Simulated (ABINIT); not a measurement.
## Ag3SI (R3): G0W0 on several meshes in ABINIT

Wanted: mesh dependence and cost of G0W0 for Ag3SI (R3).

Calculated with ABINIT 10.8.3; LDA and many-body steps on it, plane waves.

### Step 1. The structure

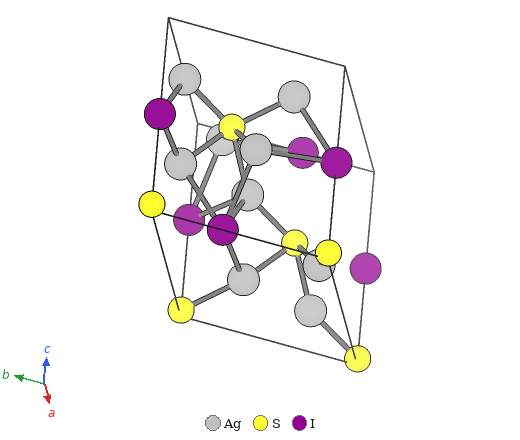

The starting structure, seen from a free direction (silver light grey, sulfur yellow, iodine purple). This picture shows the conventional cell, with its axes. Bonds to atoms that aren't drawn are left out. Some periodic images of atoms are drawn too.

The cell and positions come from the Crystallography Open Database and are kept as given unless a step says otherwise. Spin-orbit coupling is left out unless a step names it.

### Step 2. Empty states on the mesh, 2×2×2 mesh, 415 bands

This step: ABINIT 10.8.3; DFT, LDA, plane waves, norm-conserving pseudopotentials.

The sums over transitions need many empty states on a uniform mesh; this step solves for them.

The input, run.abi:

```
acell 3*1.0 Angstrom
rprim 
  3.441686693909 1.987058739195 2.810125418200
  -3.441686693909 1.987058739195 2.810125418200
  0.000000000000 -3.974117478390 2.810125418200
ntypat 3
znucl 47 16 53
natom 5
typat 1 1 1 2 3
xred 
  0.530000000000 0.889500000000 0.017500000000
  0.017500000000 0.530000000000 0.889500000000
  0.889500000000 0.017500000000 0.530000000000
  0.031900000000 0.031900000000 0.031900000000
  0.500000000000 0.500000000000 0.500000000000
pp_dirpath "pseudos"
pseudos "Ag.upf, S.upf, I.upf"
ecut 39
ngkpt 2 2 2
nshiftk 1
shiftk 0 0 0
kptopt 1
chksymbreak 0
iscf -2
irdden 1
istwfk *1
nband 415
nbdbuf 36
tolwfr 1e-09
nstep 60
prtvol 0
indata_prefix "in"
outdata_prefix "out"
tmpdata_prefix "tmp"
```

Launch:

```
$ OMP_NUM_THREADS=1 mpirun -n 4 abinit run.abi > log
```

Numbers of over 12 decimals in the logs are rounded to 6 here.

What it wrote:

```text
.Version 10.8.3 of ABINIT. v10.8.2 released Aug 2026.

 Symmetries : space group R3 (#146); Bravais hR (rhombohedral)
[... echo of the input left out ...]
== DATASET  1 ==================================================================
-   mpi_nproc: 4, omp_nthreads: 1 (-1 if OMP is not activated)

--- !DatasetInfo
iteration_state: {dtset: 1, }
dimensions: {natom: 5, nkpt: 4, mband: 415, nsppol: 1, nspinor: 1, nspden: 1, mpw: 9104, }
cutoff_energies: {ecut:  39.0, pawecutdg:  -1.0, }
[...]
4.38707    4.38707    4.41480    4.41480    4.41767    4.42827    4.42827    4.43930
   4.44844    4.44844    4.46923    4.47074    4.47076    4.47716    4.49088    4.49090
   4.49136    4.52149    4.52245    4.52470    4.54065    4.54269    4.54990
 prteigrs : prtvol=0 or 1, do not print more k-points.

== END DATASET(S) ==============================================================
================================================================================

 -outvars: echo values of variables after computation  --------
            nband         415
             nkpt           4
          spgroup         146
 [... the other variables as echoed above ...]

 Calculation completed.
```

Elapsed: 4 min, on 4 MPI ranks of Arm Neoverse V2, shared host; peak memory 0.66 GiB.

Numbers from this step:

```yaml
gap: 0.5200 eV
k_of_the_valence_top: 0.5, 0.5, 0
k_of_the_conduction_bottom: 0, 0, 0
least_direct_gap: 0.9086 eV
k_points_computed: 4
lowest_point_of_the_top_converged_band_above_the_valence_top: 110.8257 eV
```

On this mesh the gap is 0.520 eV.

The density comes from a self-consistent run that is not shown.

### Step 3. Screening, 2×2×2 mesh, 175 bands, screening to 141.5 eV

The RPA dielectric matrix is built and inverted for each q.

This step: RPA screening on LDA, plane waves, norm-conserving pseudopotentials.

run.abi, as its differences from that of step 2:

```diff
@@ -23,10 +23,11 @@
 chksymbreak 0
-iscf -2
-irdden 1
 istwfk *1
-nband 415
-nbdbuf 36
-tolwfr 1e-09
-nstep 60
-prtvol 0
+occopt 1
+irdwfk 1
+optdriver 3
+nband 175
+ecuteps 5.2
+inclvkb 2
+awtr 1
+symchi 1
 indata_prefix "in"
```

What it wrote:

```text
.Version 10.8.3 of ABINIT. v10.8.2 released Aug 2026.

 Symmetries : space group R3 (#146); Bravais hR (rhombohedral)
[... echo of the input left out ...]
== DATASET  1 ==================================================================
-   mpi_nproc: 4, omp_nthreads: 1 (-1 if OMP is not activated)

--- !DatasetInfo
iteration_state: {dtset: 1, }
dimensions: {natom: 5, nkpt: 4, mband: 175, nsppol: 1, nspinor: 1, nspden: 1, mpw: 9104, }
cutoff_energies: {ecut:  39.0, pawecutdg:  -1.0, }
electrons: {nelect:   7.00000000E+01, charge:   0.00000000E+00, occopt:   1.00000000E+00, tsmear:   1.00000000E-02, }

 SCREENING: Calculation of the susceptibility and dielectric matrices

 Based on a program developped by R.W. Godby, V. Olevano, G. Onida, and L. Reining.
 Incorporated in ABINIT by V. Olevano, G.-M. Rignanese, and M. Torrent.
.Using double precision arithmetic ; gwpc =  8

[... cell and pseudopotentials left out ...]
--------------------------------------------------------------------------------

 ==== K-mesh for the wavefunctions ====
 Number of points in the irreducible wedge :     4
[... list of points left out ...]
 Together with  3 symmetry operations and time-reversal symmetry
 yields     8 points in the full Brillouin Zone.

 ==== Q-mesh for the screening function ====
 Number of points in the irreducible wedge :     4
[... list of points left out ...]
 Together with  3 symmetry operations and time-reversal symmetry
 yields     8 points in the full Brillouin Zone.

 setmesh: FFT mesh size selected  =    36x   36x   36
          total number of points  =        46656

 vcoul_init : cutoff-mode = AUXILIARY_FUNCTION
 q-points for optical limit:   1
     1)      0.000010    0.000020    0.000030

- screening: taking advantage of time-reversal symmetry
- Maximum band index for partially occupied states nbvw = 35
- Remaining bands to be divided among processors   nbcw = 140
- Number of bands treated by each node ~35

 Number of electrons calculated from density =   70.0000; Expected =   70.0000
 average of density, n =  0.089959
 r_s =    1.3845
 omega_plasma =   28.9319 [eV]

 calculating chi0 at frequencies [eV] :
  1    0.000000E+00    0.000000E+00
  2    0.000000E+00    2.893189E+01

--------------------------------------------------------------------------------
  q-point number  1        q = ( 0.000000, 0.000000, 0.000000) [r.l.u.]
--------------------------------------------------------------------------------
[... chi0 elements left out ...]
 For q-point:  0.000010 0.000020 0.000030
  dielectric constant =  27.3097
  dielectric constant without local fields =  29.5804

  Average fulfillment of the sum rule on Im[epsilon] for q-point    1 :     55.62  [%]
[... wings left out ...]
  q-point number  2        q = ( 0.500000, 0.000000, 0.000000) [r.l.u.]
--------------------------------------------------------------------------------
[... chi0 elements left out ...]
  Average fulfillment of the sum rule on Im[epsilon] for q-point    2 :     62.34  [%]

 [... 2 further q-points ...]
```

It took 63 s on 4 MPI ranks; peak memory 1.4 GiB; 4.2 min of CPU time.

Numbers from this step:

```yaml
eps_infinity_with_local_fields_on_this_mesh_along_the_program_s_q_direction: 27.31
the_same_without_local_fields: 29.58
plasma_frequency: 28.93 eV
plane_waves_in_the_screening_matrix: 461
```

Local fields lower ε∞ by 8 %. On a Γ-centred mesh this coarse the value itself is usually too large, while a short band sum pulls it down.

### Step 4. 2×2×2

The self-energy is evaluated for the states that the input lists, and the levels follow from it, in one-shot runs by the linearised quasiparticle equation.

This step: G0W0 on LDA, plane waves, norm-conserving pseudopotentials.

run.abi, as its differences from that of step 3:

```diff
@@ -26,8 +26,17 @@
 irdwfk 1
-optdriver 3
+optdriver 4
 nband 175
+gwcalctyp 0
+ecutsigx 39
+symsigma 1
+nkptgw 2
+kptgw 
+  0.5000000000 0.5000000000 0.0000000000
+  0.0000000000 0.0000000000 0.0000000000
+bdgw 
+  34 37
+  34 38
 ecuteps 5.2
-inclvkb 2
-awtr 1
-symchi 1
+irdscr 1
+ppmodel 1
 indata_prefix "in"
```

What it wrote:

```text
.Version 10.8.3 of ABINIT. v10.8.2 released Aug 2026.

 Symmetries : space group R3 (#146); Bravais hR (rhombohedral)
[... echo of the input left out ...]
== DATASET  1 ==================================================================
-   mpi_nproc: 4, omp_nthreads: 1 (-1 if OMP is not activated)

--- !DatasetInfo
iteration_state: {dtset: 1, }
dimensions: {natom: 5, nkpt: 4, mband: 175, nsppol: 1, nspinor: 1, nspden: 1, mpw: 9104, }
cutoff_energies: {ecut:  39.0, pawecutdg:  -1.0, }
electrons: {nelect:   7.00000000E+01, charge:   0.00000000E+00, occopt:   1.00000000E+00, tsmear:   1.00000000E-02, }

 SIGMA: Calculation of the GW corrections

 Based on a program developped by R.W. Godby, V. Olevano, G. Onida, and L. Reining.
 Incorporated in ABINIT by V. Olevano, G.-M. Rignanese, and M. Torrent.
.Using double precision arithmetic ; gwpc =  8

[... cell and pseudopotentials left out ...]
--------------------------------------------------------------------------------

 ==== K-mesh for the wavefunctions ====
 Number of points in the irreducible wedge :     4
[... list of points left out ...]
 Together with  3 symmetry operations and time-reversal symmetry
 yields     8 points in the full Brillouin Zone.

 ==== Q-mesh for screening function ====
 Number of points in the irreducible wedge :     4
[... list of points left out ...]
 Together with  3 symmetry operations and time-reversal symmetry
 yields     8 points in the full Brillouin Zone.

 vcoul_init : cutoff-mode = AUXILIARY_FUNCTION
 q-points for optical limit:   1
     1)      0.000010    0.000020    0.000030
 setmesh: FFT mesh size selected  =    54x   54x   54
          total number of points  =       157464

 Number of electrons calculated from density =   70.0000; Expected =   70.0000
 average of density, n =  0.089959
 r_s =    1.3845
 omega_plasma =   28.9319 [eV]

 === KS Band Gaps ===
  >>>> For spin  1
   Minimum direct gap =   0.9086 [eV], located at k-point      :   0.0000  0.0000  0.0000
   Fundamental gap    =   0.5201 [eV], Top of valence bands at :   0.5000  0.5000  0.0000
                                       Bottom of conduction at :   0.0000  0.0000  0.0000
 SIGMA fundamental parameters:
 PLASMON POLE MODEL  1
 number of plane-waves for SigmaX                 9045
 number of plane-waves for SigmaC and W            461
 number of plane-waves for wavefunctions          9045
 number of bands                                   175
 number of independent spin polarizations            1
 number of spinorial components                      1
 number of k-points in IBZ                           4
 number of q-points in IBZ                           4
 number of symmetry operations                       3
 number of k-points in BZ                            8
 number of q-points in BZ                            8
 number of frequencies for dSigma/dE                 9
 frequency step for dSigma/dE [eV]                0.25
 number of omega for Sigma on real axis              0
 max omega for Sigma on real axis  [eV]           0.00
 zcut for avoiding poles [eV]                     0.10

 EPSILON^-1 parameters (SCR file):
 dimension of the eps^-1 matrix on file            461
 dimension of the eps^-1 matrix used               461
 number of plane-waves for wavefunctions          9045
 number of bands                                   175
 number of q-points in IBZ                           4
 number of frequencies                               2
 number of real frequencies                          1
 number of imag frequencies                          1

 matrix elements of self-energy operator (all in [eV])

 Perturbative Calculation

--- !SelfEnergy_ee
iteration_state: {dtset: 1, }
kpoint     : [   0.500,    0.500,    0.000, ]
spin       : 1
KS_gap     :    1.735
QP_gap     :    2.460
Delta_QP_KS:    0.725
data: !SigmaeeData |
     Band     E0 <VxcDFT>   SigX SigC(E0)      Z dSigC/dE  Sig(E)    E-E0       E
       34   5.124 -17.014 -20.202   3.054   0.787  -0.271 -17.120  -0.105   5.019
       35   5.429 -16.609 -19.545   2.820   0.789  -0.267 -16.701  -0.091   5.338
       36   7.164 -13.054  -8.591  -3.677   0.806  -0.241 -12.420   0.634   7.798
       37   7.589 -10.989  -6.745  -3.642   0.815  -0.227 -10.498   0.491   8.079

--- !SelfEnergy_ee
iteration_state: {dtset: 1, }
kpoint     : [   0.000,    0.000,    0.000, ]
spin       : 1
KS_gap     :    0.909
QP_gap     :    1.607
Delta_QP_KS:    0.698
data: !SigmaeeData |
     Band     E0 <VxcDFT>   SigX SigC(E0)      Z dSigC/dE  Sig(E)    E-E0       E
       34   5.041 -17.073 -20.501   3.244   0.785  -0.275 -17.217  -0.144   4.897
       35   5.041 -17.073 -20.501   3.244   0.785  -0.275 -17.217  -0.144   4.897
       36   5.950 -14.812 -11.280  -2.836   0.796  -0.256 -14.258   0.554   6.504
       37   7.617 -12.824  -8.326  -3.688   0.811  -0.233 -12.167   0.657   8.273
       38   7.617 -12.824  -8.326  -3.688   0.811  -0.233 -12.167   0.657   8.273

== END DATASET(S) ==============================================================
================================================================================

 -outvars: echo values of variables after computation  --------
           etotal      0.0000000000E+00
            nband         175
             nkpt           4
          spgroup         146
 [... the other variables as echoed above ...]

 Calculation completed.
```

Wall time 24 s (4 MPI ranks); peak memory 1.2 GiB.

Numbers from this step:

```
G0W0 gap on the points computed              : 1.166 eV
starting gap on the mesh                     : 0.5200 eV
k of the valence top                         : 0.5, 0.5, 0
k of the conduction bottom                   : 0, 0, 0
Z at the valence top                         : 0.789
Z at the conduction bottom                   : 0.796
least direct G0W0 gap on the computed points : 1.607 eV
```

The gap on the mesh goes from 0.52 eV to 1.17 eV, a correction of +0.65 eV.

### Step 5. Empty states on the mesh, 4×4×4 mesh, 191 bands

This step: DFT, LDA, plane waves, norm-conserving pseudopotentials.

run.abi, as its differences from that of step 4:

```diff
@@ -18,3 +18,3 @@
 ecut 39
-ngkpt 2 2 2
+ngkpt 4 4 4
 nshiftk 1
@@ -23,20 +23,10 @@
 chksymbreak 0
+iscf -2
+irdden 1
 istwfk *1
-occopt 1
-irdwfk 1
-optdriver 4
-nband 175
-gwcalctyp 0
-ecutsigx 39
-symsigma 1
-nkptgw 2
-kptgw 
-  0.5000000000 0.5000000000 0.0000000000
-  0.0000000000 0.0000000000 0.0000000000
-bdgw 
-  34 37
-  34 38
-ecuteps 5.2
-irdscr 1
-ppmodel 1
+nband 191
+nbdbuf 16
+tolwfr 1e-09
+nstep 60
+prtvol 0
 indata_prefix "in"
```

What it wrote:

```text
.Version 10.8.3 of ABINIT. v10.8.2 released Aug 2026.

 Symmetries : space group R3 (#146); Bravais hR (rhombohedral)
[... echo of the input left out ...]
== DATASET  1 ==================================================================
-   mpi_nproc: 4, omp_nthreads: 1 (-1 if OMP is not activated)

--- !DatasetInfo
iteration_state: {dtset: 1, }
dimensions: {natom: 5, nkpt: 14, mband: 191, nsppol: 1, nspinor: 1, nspden: 1, mpw: 9104, }
cutoff_energies: {ecut:  39.0, pawecutdg:  -1.0, }
[...]
2.31857    2.32019    2.32019    2.33988    2.33988    2.35451    2.37802    2.40094
   2.40686    2.40686    2.41602    2.41602    2.43812    2.43812    2.45493    2.46720
   2.46721    2.46819    2.47461    2.47467    2.50283    2.50359    2.50883
 prteigrs : prtvol=0 or 1, do not print more k-points.

== END DATASET(S) ==============================================================
================================================================================

 -outvars: echo values of variables after computation  --------
            nband         191
             nkpt          14
          spgroup         146
 [... the other variables as echoed above ...]

 Calculation completed.
```

The job ended after 4.1 min (4 MPI ranks; peak memory 0.76 GiB).

This step gave:

```yaml
gap: 0.5200 eV
k_of_the_valence_top: 0.5, 0.5, 0
k_of_the_conduction_bottom: 0, 0, 0
least_direct_gap: 0.9086 eV
k_points_computed: 14
lowest_point_of_the_top_converged_band_above_the_valence_top: 58.7869 eV
```

On this mesh the gap is 0.520 eV.

### Step 6. Screening, 4×4×4 mesh, 175 bands, screening to 141.5 eV

This step: RPA screening on LDA, plane waves, norm-conserving pseudopotentials.

run.abi, as its differences from that of step 5:

```diff
@@ -23,10 +23,11 @@
 chksymbreak 0
-iscf -2
-irdden 1
 istwfk *1
-nband 191
-nbdbuf 16
-tolwfr 1e-09
-nstep 60
-prtvol 0
+occopt 1
+irdwfk 1
+optdriver 3
+nband 175
+ecuteps 5.2
+inclvkb 2
+awtr 1
+symchi 1
 indata_prefix "in"
```

What it wrote:

```text
.Version 10.8.3 of ABINIT. v10.8.2 released Aug 2026.

 Symmetries : space group R3 (#146); Bravais hR (rhombohedral)
[... echo of the input left out ...]
== DATASET  1 ==================================================================
-   mpi_nproc: 4, omp_nthreads: 1 (-1 if OMP is not activated)

--- !DatasetInfo
iteration_state: {dtset: 1, }
dimensions: {natom: 5, nkpt: 14, mband: 175, nsppol: 1, nspinor: 1, nspden: 1, mpw: 9104, }
cutoff_energies: {ecut:  39.0, pawecutdg:  -1.0, }
electrons: {nelect:   7.00000000E+01, charge:   0.00000000E+00, occopt:   1.00000000E+00, tsmear:   1.00000000E-02, }

 SCREENING: Calculation of the susceptibility and dielectric matrices

 Based on a program developped by R.W. Godby, V. Olevano, G. Onida, and L. Reining.
 Incorporated in ABINIT by V. Olevano, G.-M. Rignanese, and M. Torrent.
.Using double precision arithmetic ; gwpc =  8

[... cell and pseudopotentials left out ...]
--------------------------------------------------------------------------------

 ==== K-mesh for the wavefunctions ====
 Number of points in the irreducible wedge :    14
[... list of points left out ...]
 Together with  3 symmetry operations and time-reversal symmetry
 yields    64 points in the full Brillouin Zone.

 ==== Q-mesh for the screening function ====
 Number of points in the irreducible wedge :    14
[... list of points left out ...]
 Together with  3 symmetry operations and time-reversal symmetry
 yields    64 points in the full Brillouin Zone.

 setmesh: FFT mesh size selected  =    36x   36x   36
          total number of points  =        46656

 vcoul_init : cutoff-mode = AUXILIARY_FUNCTION
 q-points for optical limit:   1
     1)      0.000010    0.000020    0.000030

- screening: taking advantage of time-reversal symmetry
- Maximum band index for partially occupied states nbvw = 35
- Remaining bands to be divided among processors   nbcw = 140
- Number of bands treated by each node ~35

 Number of electrons calculated from density =   70.0000; Expected =   70.0000
 average of density, n =  0.089959
 r_s =    1.3845
 omega_plasma =   28.9319 [eV]

 calculating chi0 at frequencies [eV] :
  1    0.000000E+00    0.000000E+00
  2    0.000000E+00    2.893189E+01

--------------------------------------------------------------------------------
  q-point number  1        q = ( 0.000000, 0.000000, 0.000000) [r.l.u.]
--------------------------------------------------------------------------------
[... chi0 elements left out ...]
 For q-point:  0.000010 0.000020 0.000030
  dielectric constant =  10.5677
  dielectric constant without local fields =  11.5390

  Average fulfillment of the sum rule on Im[epsilon] for q-point    1 :     55.65  [%]
[... wings left out ...]
  q-point number  2        q = ( 0.250000, 0.000000, 0.000000) [r.l.u.]
--------------------------------------------------------------------------------
[... chi0 elements left out ...]
  Average fulfillment of the sum rule on Im[epsilon] for q-point    2 :     67.41  [%]

 [... 12 further q-points ...]
```

It took 15 min on 4 MPI ranks; peak memory 3.8 GiB.

This step gave:

| Property | Result |
| --- | --- |
| ε∞ with local fields, on this mesh, along the program's q direction | 10.57 |
| the same without local fields | 11.54 |
| plasma frequency | 28.93 eV |
| plane waves in the screening matrix | 461 |

(Continued in part 2 of 2.)

[Paths, hosts, dates, memory and timing lines, banners, echoed tables and standing remarks are left out of the program output.]

[Logs are printed without paths, hosts, clocks, repeated set-up lines and the standing remarks that a program may print on its own settings, such as how far it seeks lower states.]

[Runs of the session that timed out or met a known fault of the program may be left out.]

[Hosts, paths, dates, database ids (printed as entryN), source tags and the programs' standing remarks are cut or masked in the printed files.]

[G0W0 gaps are taken among the corrected bands and points alone; a level outside them can change the order at an edge.]

[Where the unnamed code stands beside ABINIT at settings called matched, ABINIT's density can come from a denser mesh and the files from another edition; pairs whose starting gaps differed by over 0.03 eV were left out, so agreement reads better than it is.]
